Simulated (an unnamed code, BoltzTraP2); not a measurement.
# NaCoO2: deformation potentials from strained cells

Wanted: volume and shear deformation potentials of NaCoO2, with elastic constants from the same runs. The cell was relaxed beforehand at this level; its volume lies 4.0 % under that of the starting entry.

Program: the unnamed code. Level of theory: DFT LDA, scalar-relativistic, plane waves, PAW. Results are calculated unless marked as measured.

## 1. The starting structure

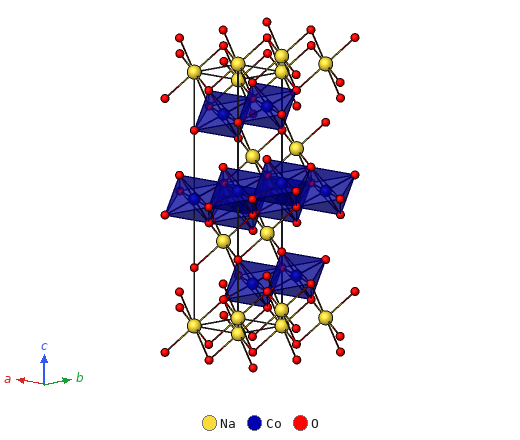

Start, viewed from a free direction; sodium yellow, cobalt blue, oxygen red. 1×2×1 cells are drawn. This picture shows the conventional cell, with its axes. Some periodic images of atoms are drawn too.

## 2. Tight relaxation

The runs that follow take small differences, which need a base closer to rest than an ordinary relaxation gives.

input.yaml reads:

```yaml
crystal:
  lattice:
    - [1.4289570682, 0.8250089106, 5.0216045946]
    - [-1.4289570682, 0.8250089106, 5.0216045946]
    - [0.0, -1.6500173333, 5.0216046748]
  atoms:
    - { symbol: Na, position: [1.0, 0.0, 0.0] }
    - { symbol: Co, position: [0.5, 0.5, 0.5] }
    - { symbol: O, position: [0.2295984171, 0.2295984171, 0.2295984171] }
    - { symbol: O, position: [0.7704015829, 0.7704015829, 0.7704015829] }
kpoints:
  mp_grid: { grid: [12, 12, 12] }
hamiltonian:
  xc: lda
scf:
  occupations: { method: fixed }
output:
  forces: true
  stress: true
  eigenvalues: true
relax:
  adjacent_minimum: "off"
  f_tol: 0.001
  max_steps: 60
  cell: { stress_tol: 0.01 }
```

The run is started by

```console
dft run input.yaml --threads 2 --pin off --max-ram 5120MiB --backend cpu --events-out ev --progress --plain --runs-dir out
```

Numbers of over 12 decimals in the logs are rounded to 6 here.

The log of the run:

```text
[...]
cell:  # Å, volume = 35.5185 Å³
    - [1.428830, 0.824935, 5.022300]
    - [-1.428830, 0.824935, 5.022300]
    - [0, -1.649870, 5.022300]
  atoms:
    - { symbol: Na, position: [1.0, 5.551115123125783e-17, -5.551115123125783e-17] }
    - { symbol: Co, position: [0.5, 0.5, 0.500000] }
    - { symbol: O, position: [0.229601, 0.229601, 0.229601] }
    - { symbol: O, position: [0.770399, 0.770399, 0.770399] }
[key lines of the parts left out:]
SCF converged after 6 iterations
Free energy (F): -7640.527830 eV
Fermi energy:    11.566556 eV
P = ⅓ Tr σ = -0.0011 GPa (-0.011 kbar)
```

The job ended after 5.1 s (2 threads of AMD EPYC 9R45, shared host; peak memory 0.5 GiB).

This run has no spin polarisation, although Co can carry a moment.

Little changed from the start: no atom moved by 0.005 Å and no cell edge by 0.1 %.

Numbers from this step:

* free energy: -7640.5278 eV
* pressure: -0.001083 GPa
* energy per atom: -1910.1320 eV
* volume per atom: 8.880 Å³
* VBM k: 0.3333, 0.3333, -0.5
* CBM k: 0.25, 0.25, -0.5
* gap on the ground-state mesh: 0.8431 eV
* direct gap on the ground-state mesh: 0.9216 eV

## 3. Curvature at the band edges

The curvature is taken from levels at small steps around each extremum, in 13 directions and at two step lengths.

input.yaml reads:

```yaml
crystal:
  lattice:
    - [1.4288297105, 0.8249353807, 5.022300381]
    - [-1.4288297105, 0.8249353807, 5.022300381]
    - [0.0, -1.6498702733, 5.0223004612]
  atoms:
    - { symbol: Na, position: [1.0, 0.0, 0.0] }
    - { symbol: Co, position: [0.5, 0.5, 0.5] }
    - { symbol: O, position: [0.2296013451, 0.2296013451, 0.2296013451] }
    - { symbol: O, position: [0.7703986549, 0.7703986549, 0.7703986549] }
kpoints:
  mp_grid: { grid: [12, 12, 12] }
hamiltonian:
  xc: lda
scf:
  occupations: { method: gaussian, width: 0.01 }
  n_extra_bands: 10
output:
  eigenvalues: true
  eigenstates:
    kpoints:
      - [0.233628238, 0.233628238, -0.497549736]
      - [0.235447481, 0.231808996, -0.497549736]
      - [0.234678578, 0.234678578, -0.499650416]
      - [0.24002283, 0.24002283, -0.491155145]
      - [0.23565734, 0.233084542, -0.499035141]
      - [0.234171934, 0.231599137, -0.496064331]
      - [0.239436296, 0.236863498, -0.493028077]
      - [0.230392978, 0.22782018, -0.502071395]
      [... 151 more points cut here ...]
checkpoint:
  read: start.run
  write: ck
  compress: false
  write_wavefunctions: false
  write_every: 100000
```

The log of the run:

```text
[...]
Crystal: 4 atoms, lattice volume = 35.518 Å³
Basis set: ecut = 420 eV, 689 PW (Γ), FFT grids on a1−a3, a2−a3, a3
Bands: 29, of which v1, the nominal top of the filled ones, is band 19 counted from 1 (18 counted from 0)
Symmetry: 12 space group operations
[...]
k-points: 189 of 1728
[...]
--- Band table (eV; the first three rows and the last of 189) ---
  k-point 0: bands = [... 15 lower, 9.0771, 10.2226, 10.2226, 11.3690, 13.5654, 13.5654, 15.4761, 19.5117, ... 6 higher]
  k-point 1: bands = [... 15 lower, 8.9615, 10.3895, 10.4515, 11.3922, 13.3576, 13.5123, 15.7795, 19.8131, ... 6 higher]
  k-point 2: bands = [... 15 lower, 9.0626, 10.5456, 10.7991, 11.4298, 12.9101, 13.3998, 16.5511, 20.4478, ... 6 higher]
  k-point 188: bands = [... 15 lower, 9.0046, 10.2274, 10.2274, 11.4940, 13.6208, 13.6208, 17.1636, 18.8025, ... 6 higher]
[key lines of the parts left out:]
SCF converged after 2 iterations
Free energy (F): -7640.527830 eV
Fermi energy:    11.988124 eV
```

Wall time 1.9 s (2 threads); peak memory 0.47 GiB; 3.6 s of CPU time.

This step gave:

| Quantity | Value |
| --- | --- |
| gap | 0.8265 eV |
| least direct gap at the extrema | 0.9418 eV |

Principal masses from central differences at 0.008 and 0.03 1/Å; none where several bands meet, where no mass tensor could be fitted or where the gap at the point is too small for a parabola. Band extrema:

```
      band             point      k1      k2       k3  valleys in the zone  degeneracy  E - E_VBM (eV)  direct gap there (eV)  m1 (m_e)  m2 (m_e)  m3 (m_e)  DOS mass of one valley (m_e)  conductivity mass (m_e)  non-parabolicity (1/eV)
conduction   (0.23,0.23,0.5)  0.2336  0.2336  -0.4975                    6           1          0.8265                 0.9418     0.667      1.36      1.71                          1.16                     1.06                        -
   valence  (0.38,0.38,0.54)  0.3845  0.3845  -0.4597                    6           1               0                  1.298      2.14       5.3      10.6                          4.93                        4                        -
   valence        Γ-S_0 0.73       0  0.2499    -0.25                    6           1         -0.2199                  1.461      1.89      3.42      7.41                          3.64                     3.14                        -
```

The refined gap is 0.827 eV, 17 meV under the value on the ground-state mesh, which misses an extremum.

## 4. Strained cell: uniform, +0.5 %

Uniform scaling of the cell gives the volume potentials and the stiffness against it.

The cell differs from the one that the last finished run ended in (a 5.286 → 5.313 Å, b 5.286 → 5.313 Å, c 5.286 → 5.313 Å).

input.yaml reads:

```yaml
crystal:
  lattice:
    - [1.4359738591, 0.8290600576, 5.0474118829]
    - [-1.4359738591, 0.8290600576, 5.0474118829]
    - [0.0, -1.6581196246, 5.0474119635]
  atoms:
    - { symbol: Na, position: [1.0, 0.0, 0.0] }
    - { symbol: Co, position: [0.5, 0.5, 0.5] }
    - { symbol: O, position: [0.2296013451, 0.2296013451, 0.2296013451] }
    - { symbol: O, position: [0.7703986549, 0.7703986549, 0.7703986549] }
kpoints:
  mp_grid: { grid: [9, 9, 9] }
hamiltonian:
  xc: lda
scf:
  occupations: { method: gaussian, width: 0.01 }
  n_extra_bands: 7
output:
  forces: true
  stress: true
  eigenvalues: true
  eigenstates:
    kpoints:
      - [-0.233628238, -0.233628238, 0.497549736]
      - [-0.233628238, 0.497549736, -0.233628238]
      - [0.497549736, -0.233628238, -0.233628238]
      - [-0.384508324, -0.384508324, 0.459670434]
      - [-0.384508324, 0.459670434, -0.384508324]
      - [0.459670434, -0.384508324, -0.384508324]
  write_potential: true
  volumetric_format: npy
relax:
  adjacent_minimum: "off"
  f_tol: 0.002
  max_steps: 30
```

The log of the run:

```text
[...]
--- Relaxed structure (4 steps of the walk, 4 accepted, 0 SCFs on fresh bases) ---
  F+E_penalty+E_count = -7640.52367128 eV   max|allowed force component| = 3.877e-4 eV/Å
  atoms:
    - { symbol: Na, position: [1.0, -5.551115123125783e-17, -5.551115123125783e-17] }
    - { symbol: Co, position: [0.5, 0.5, 0.500000] }
    - { symbol: O, position: [0.229157, 0.229157, 0.229157] }
    - { symbol: O, position: [0.770843, 0.770843, 0.770843] }
[key lines of the parts left out:]
SCF converged after 5 iterations
Free energy (F): -7640.523671 eV
Fermi energy:    11.771087 eV
P = ⅓ Tr σ = -2.4992 GPa (-24.992 kbar)
```

It took 3 s on 2 threads; peak memory 0.44 GiB.

Relaxation path:

```
step  energy less that of the first step (eV)  largest force component (eV/Å)
   1                                   0.0000                          0.1365
   2                                  -0.0007                          0.0717
   3                                  -0.0009                          0.0003
   4                                  -0.0009                          0.0004
```

The run keeps the 12 symmetry operations that it works with, so distortions that break them were not tested.

The relaxed structure:

```cif
data_structure
_symmetry_space_group_name_H-M 'P 1'
_symmetry_Int_Tables_number 1
_cell_length_a 5.3128
_cell_length_b 5.3128
_cell_length_c 5.3128
_cell_angle_alpha 31.363
_cell_angle_beta 31.363
_cell_angle_gamma 31.363
_cell_volume 36.05
loop_
_atom_site_label
_atom_site_type_symbol
_atom_site_fract_x
_atom_site_fract_y
_atom_site_fract_z
_atom_site_occupancy
Na1 Na 0.00000 0.00000 0.00000 1
Co2 Co 0.50000 0.50000 0.50000 1
O3 O 0.22916 0.22916 0.22916 1
O4 O 0.77084 0.77084 0.77084 1
```

From the run's Fermi level; bands 1 to 19 are filled. Levels at the listed points:

```
     k1       k2       k3  band 17 (eV)  band 18 (eV)  band 19 (eV)  band 20 (eV)  band 21 (eV)  band 22 (eV)
-0.2336  -0.2336   0.4975        -1.475        -1.009       -0.5602        0.3582         1.303             6
-0.2336   0.4975  -0.2336        -1.475        -1.009       -0.5602        0.3582         1.303             6
 0.4975  -0.2336  -0.2336        -1.475        -1.009       -0.5602        0.3582         1.303             6
-0.3845  -0.3845   0.4597        -1.528         -1.25       -0.4379        0.8386         1.417         5.407
-0.3845   0.4597  -0.3845        -1.528         -1.25       -0.4379        0.8386         1.417         5.407
 0.4597  -0.3845  -0.3845        -1.528         -1.25       -0.4379        0.8386         1.417         5.407
```

The pressure is -2.50 GPa.

First to last step the energy falls by 0.001 eV; the largest move, 0.007 Å, is that of O3 and 1 other atom alike.

## 5. Strained cell: uniform, -0.5 %

The same strain reversed: the difference of the two runs gives the linear term.

The cell differs from the one that the last finished run ended in (a 5.313 → 5.260 Å, b 5.313 → 5.260 Å, c 5.313 → 5.260 Å).

input.yaml, as its differences from that of step 4:

```diff
@@ -2,5 +2,5 @@
   lattice:
-    - [1.4359738591, 0.8290600576, 5.0474118829]
-    - [-1.4359738591, 0.8290600576, 5.0474118829]
-    - [0.0, -1.6581196246, 5.0474119635]
+    - [1.421685562, 0.8208107038, 4.9971888791]
+    - [-1.421685562, 0.8208107038, 4.9971888791]
+    - [0.0, -1.6416209219, 4.9971889589]
   atoms:
```

The log of the run:

```text
[...]
Crystal: 4 atoms, lattice volume = 34.988 Å³
Basis set: ecut = 420 eV, 683 PW (Γ), FFT grids on a1−a2, a2, −a2+a3
Bands: 26, of which v1, the nominal top of the filled ones, is band 19 counted from 1 (18 counted from 0)
Symmetry: 12 space group operations
[...]
k-points: 85 of 729
[...]
--- Relaxed structure (4 steps of the walk, 4 accepted, 0 SCFs on fresh bases) ---
  F+E_penalty+E_count = -7640.52342660 eV   max|allowed force component| = 6.382e-4 eV/Å
  atoms:
    - { symbol: Na, position: [1.0, 5.551115123125783e-17, -5.551115123125783e-17] }
    - { symbol: Co, position: [0.500000, 0.500000, 0.5] }
    - { symbol: O, position: [0.230043, 0.230043, 0.230043] }
    - { symbol: O, position: [0.769957, 0.769957, 0.769957] }
[key lines of the parts left out:]
SCF converged after 4 iterations
Free energy (F): -7640.523427 eV
Fermi energy:    12.272402 eV
P = ⅓ Tr σ = 2.6884 GPa (26.884 kbar)
```

The job ended after 2.8 s (2 threads; peak memory 0.44 GiB).

The steps of the relaxation:

```
step  energy less that of the first step (eV)  largest force component (eV/Å)
   1                                   0.0000                          0.1438
   2                                  -0.0007                          0.0771
   3                                  -0.0010                          0.0005
   4                                  -0.0010                          0.0006
```

Forces are held to the 12 operations that the run works with; a distortion that breaks them can't arise in this run.

Final coordinates:

```
Na Co O
1.0
     1.42169    0.82081    4.99719
    -1.42169    0.82081    4.99719
     0.00000   -1.64162    4.99719
Na Co O
1 1 2
Direct
  0.00000 0.00000 0.00000
  0.50000 0.50000 0.50000
  0.23004 0.23004 0.23004
  0.76996 0.76996 0.76996
```

From the run's Fermi level; bands 1 to 19 are filled. Levels at the listed points:

```
     k1       k2       k3  band 17 (eV)  band 18 (eV)  band 19 (eV)  band 20 (eV)  band 21 (eV)  band 22 (eV)
-0.2336  -0.2336   0.4975         -1.55        -1.032         -0.57        0.3958          1.32         6.291
-0.2336   0.4975  -0.2336         -1.55        -1.032         -0.57        0.3958          1.32         6.291
 0.4975  -0.2336  -0.2336         -1.55        -1.032         -0.57        0.3958          1.32         6.291
-0.3845  -0.3845   0.4597        -1.587        -1.287       -0.4619         0.859         1.435         5.701
-0.3845   0.4597  -0.3845        -1.587        -1.287       -0.4619         0.859         1.435         5.701
 0.4597  -0.3845  -0.3845        -1.587        -1.287       -0.4619         0.859         1.435         5.701
```

The pressure is 2.69 GPa.

## 6. Strained cell: along x, +0.5 %

A stretch along x gives the potentials and stresses for that axis.

input.yaml, as its differences from that of step 5:

```diff
@@ -2,5 +2,5 @@
   lattice:
-    - [1.421685562, 0.8208107038, 4.9971888791]
-    - [-1.421685562, 0.8208107038, 4.9971888791]
-    - [0.0, -1.6416209219, 4.9971889589]
+    - [1.4359738591, 0.8249353807, 5.022300381]
+    - [-1.4359738591, 0.8249353807, 5.022300381]
+    - [0.0, -1.6498702733, 5.0223004612]
   atoms:
```

The log of the run:

```text
[...]
Crystal: 4 atoms, lattice volume = 35.696 Å³
Basis set: ecut = 420 eV, 689 PW (Γ), FFT grids on a1−a2, a2, −a2+a3
Bands: 26, of which v1, the nominal top of the filled ones, is band 19 counted from 1 (18 counted from 0)
Symmetry: 4 space group operations
[...]
k-points: 205 of 729
[...]
--- Relaxed structure (4 steps of the walk, 4 accepted, 0 SCFs on fresh bases) ---
  F+E_penalty+E_count = -7640.52679317 eV   max|allowed force component| = 4.650e-4 eV/Å
  atoms:
    - { symbol: Na, position: [1.0, 0.0, 5.551115123125783e-17] }
    - { symbol: Co, position: [0.500000, 0.500000, 0.5] }
    - { symbol: O, position: [0.229272, 0.229272, 0.229836] }
    - { symbol: O, position: [0.770728, 0.770728, 0.770164] }
[key lines of the parts left out:]
SCF converged after 4 iterations
Free energy (F): -7640.526793 eV
Fermi energy:    11.928120 eV
P = ⅓ Tr σ = -0.9262 GPa (-9.262 kbar)
```

The job ended after 6 s (2 threads; peak memory 0.52 GiB; 12 s of CPU time).

Hardly anything moved in the relaxation; the energy changed by under 0.2 meV an atom.

From the run's Fermi level; bands 1 to 19 are filled. Levels at the listed points:

```
     k1       k2       k3  band 17 (eV)  band 18 (eV)  band 19 (eV)  band 20 (eV)  band 21 (eV)  band 22 (eV)
-0.2336  -0.2336   0.4975         -1.49        -1.018       -0.5599        0.3805         1.302          6.12
-0.2336   0.4975  -0.2336        -1.497        -1.018       -0.5659        0.3654         1.312         6.112
 0.4975  -0.2336  -0.2336        -1.497        -1.018       -0.5659        0.3654         1.312         6.112
-0.3845  -0.3845   0.4597        -1.539        -1.266       -0.4429        0.8542         1.417         5.526
-0.3845   0.4597  -0.3845        -1.548         -1.26       -0.4439        0.8441         1.427         5.524
 0.4597  -0.3845  -0.3845        -1.548         -1.26       -0.4439        0.8441         1.427         5.524
```

## 7. Strained cell: along x, -0.5 %

The opposite sign, so that central differences cancel the even orders.

input.yaml, as its differences from that of step 6:

```diff
@@ -2,4 +2,4 @@
   lattice:
-    - [1.4359738591, 0.8249353807, 5.022300381]
-    - [-1.4359738591, 0.8249353807, 5.022300381]
+    - [1.421685562, 0.8249353807, 5.022300381]
+    - [-1.421685562, 0.8249353807, 5.022300381]
     - [0.0, -1.6498702733, 5.0223004612]
```

The log of the run:

```text
[...]
Crystal: 4 atoms, lattice volume = 35.341 Å³
Basis set: ecut = 420 eV, 689 PW (Γ), FFT grids on a1−a2, a2, −a2+a3
Bands: 26, of which v1, the nominal top of the filled ones, is band 19 counted from 1 (18 counted from 0)
Symmetry: 4 space group operations
[...]
k-points: 205 of 729
[...]
--- Relaxed structure (4 steps of the walk, 4 accepted, 0 SCFs on fresh bases) ---
  F+E_penalty+E_count = -7640.52682458 eV   max|allowed force component| = 5.410e-4 eV/Å
  atoms:
    - { symbol: Na, position: [1.0, -5.551115123125783e-17, -5.551115123125783e-17] }
    - { symbol: Co, position: [0.500000, 0.500000, 0.500000] }
    - { symbol: O, position: [0.229946, 0.229946, 0.229338] }
    - { symbol: O, position: [0.770054, 0.770054, 0.770662] }
[key lines of the parts left out:]
SCF converged after 4 iterations
Free energy (F): -7640.526825 eV
Fermi energy:    12.104718 eV
P = ⅓ Tr σ = 0.9559 GPa (9.559 kbar)
```

The job ended after 6 s (2 threads; peak memory 0.51 GiB; 12 s of CPU time).

Hardly anything moved in the relaxation; the energy changed by under 0.2 meV an atom.

From the run's Fermi level; bands 1 to 19 are filled. Levels at the listed points:

```
     k1       k2       k3  band 17 (eV)  band 18 (eV)  band 19 (eV)  band 20 (eV)  band 21 (eV)  band 22 (eV)
-0.2336  -0.2336   0.4975        -1.529        -1.016       -0.5641         0.379         1.326         6.176
-0.2336   0.4975  -0.2336        -1.522        -1.017        -0.558        0.3941         1.317         6.183
 0.4975  -0.2336  -0.2336        -1.522        -1.017        -0.558        0.3941         1.317         6.183
-0.3845  -0.3845   0.4597         -1.57        -1.264       -0.4506        0.8489          1.44         5.585
-0.3845   0.4597  -0.3845         -1.56         -1.27       -0.4496         0.859         1.431         5.588
 0.4597  -0.3845  -0.3845         -1.56         -1.27       -0.4496         0.859         1.431         5.588
```

## 8. Strained cell: along z, +0.5 %

A stretch along z gives the potentials and stresses for that axis.

input.yaml, as its differences from that of step 7:

```diff
@@ -2,5 +2,5 @@
   lattice:
-    - [1.421685562, 0.8249353807, 5.022300381]
-    - [-1.421685562, 0.8249353807, 5.022300381]
-    - [0.0, -1.6498702733, 5.0223004612]
+    - [1.4288297105, 0.8249353807, 5.0474118829]
+    - [-1.4288297105, 0.8249353807, 5.0474118829]
+    - [0.0, -1.6498702733, 5.0474119635]
   atoms:
```

The log of the run:

```text
[...]
Crystal: 4 atoms, lattice volume = 35.696 Å³
Basis set: ecut = 420 eV, 689 PW (Γ), FFT grids on a1−a2, a2, −a2+a3
Bands: 26, of which v1, the nominal top of the filled ones, is band 19 counted from 1 (18 counted from 0)
Symmetry: 12 space group operations
[...]
k-points: 85 of 729
[...]
--- Relaxed structure (4 steps of the walk, 4 accepted, 0 SCFs on fresh bases) ---
  F+E_penalty+E_count = -7640.52719202 eV   max|allowed force component| = 1.785e-4 eV/Å
  atoms:
    - { symbol: Na, position: [1.0, 1.6653345369377348e-16, 0.0] }
    - { symbol: Co, position: [0.500000, 0.500000, 0.5] }
    - { symbol: O, position: [0.229440, 0.229440, 0.229440] }
    - { symbol: O, position: [0.770560, 0.770560, 0.770560] }
[key lines of the parts left out:]
SCF converged after 2 iterations
Free energy (F): -7640.527192 eV
Fermi energy:    11.947572 eV
P = ⅓ Tr σ = -0.6943 GPa (-6.943 kbar)
```

Elapsed: 2.7 s, on 2 threads; peak memory 0.44 GiB; 5.1 s of CPU time.

From the run's Fermi level; bands 1 to 19 are filled. Levels at the listed points:

```
     k1       k2       k3  band 17 (eV)  band 18 (eV)  band 19 (eV)  band 20 (eV)  band 21 (eV)  band 22 (eV)
-0.2336  -0.2336   0.4975        -1.506         -1.01       -0.5583        0.3746         1.313         6.062
-0.2336   0.4975  -0.2336        -1.506         -1.01       -0.5583        0.3746         1.313         6.062
 0.4975  -0.2336  -0.2336        -1.506         -1.01       -0.5583        0.3746         1.313         6.062
-0.3845  -0.3845   0.4597        -1.547        -1.258       -0.4461        0.8447         1.426         5.466
-0.3845   0.4597  -0.3845        -1.547        -1.258       -0.4461        0.8447         1.426         5.466
 0.4597  -0.3845  -0.3845        -1.547        -1.258       -0.4461        0.8447         1.426         5.466
```

[end of part 1 of 2]

[Launcher and loader lines and one remark on files are left out of these logs.]

[Logs are printed without paths, hosts, clocks, repeated set-up lines and the standing remarks that a program may print on its own settings, such as how far it seeks lower states.]

[Hosts, paths, dates, database ids (printed as entryN), source tags and the programs' standing remarks are cut or masked in the printed files.]
